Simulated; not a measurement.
# Li₂Se: phonon dispersion

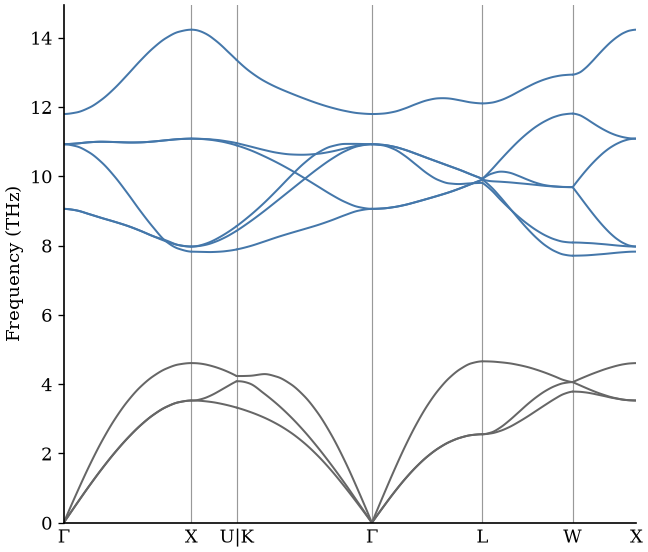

Li₂Se, cubic, space group Fm3̄m (No. 225); a = 5.849 Å. Frequencies computed with LDA from force constants that density-functional perturbation theory gave on 4 × 4 × 4 wavevectors (a plane-wave cutoff of 420 eV and 8 × 8 × 8 k-points), at the computed lattice constants. Acoustic and optical branches have colours of their own.

With three atoms in the primitive cell there are nine branches, three of them acoustic. The highest frequency on these lines is 14.23 THz, at X. Between 4.66 and 7.71 THz there are no modes; this gap parts the acoustic from the optical branches on these lines. The slopes of the acoustic branches next to Γ give speeds of sound towards X of 3.2 km/s for the two transverse waves and 4.9 km/s for the longitudinal one. Along Γ–X, for example, the two lowest branches coincide: they are the transverse acoustic pair, which reaches 3.53 THz at X. The zero-point energy comes to 49 meV per atom. Close to Γ the long-range electric field of the longitudinal optical vibrations matters: towards X the highest mode starts at 11.80 THz, while without that field no zone-centre mode would lie above 10.92 THz.

```
point                                        frequencies (THz)
    Γ                  0.00 (3×), 9.06 (2×), 10.92 (3×), 11.80
    X      3.53 (2×), 4.61, 7.82, 7.97 (2×), 11.09 (2×), 14.23
 U, K  3.32, 4.08, 4.24, 7.89, 8.42, 8.56, 10.89, 10.96, 13.36
    L       2.55 (2×), 4.66, 9.81, 9.90 (2×), 9.93 (2×), 12.10
    W     3.79, 4.06 (2×), 7.71, 8.09, 9.69 (2×), 11.81, 12.93
```

The run (DFPT phonons, LDA, Li2Se, 3 atoms, k-mesh 8×8×8, cutoff 420 eV, q-mesh 4×4×4) took 78 s on 4 threads of Arm Neoverse V2, shared host.
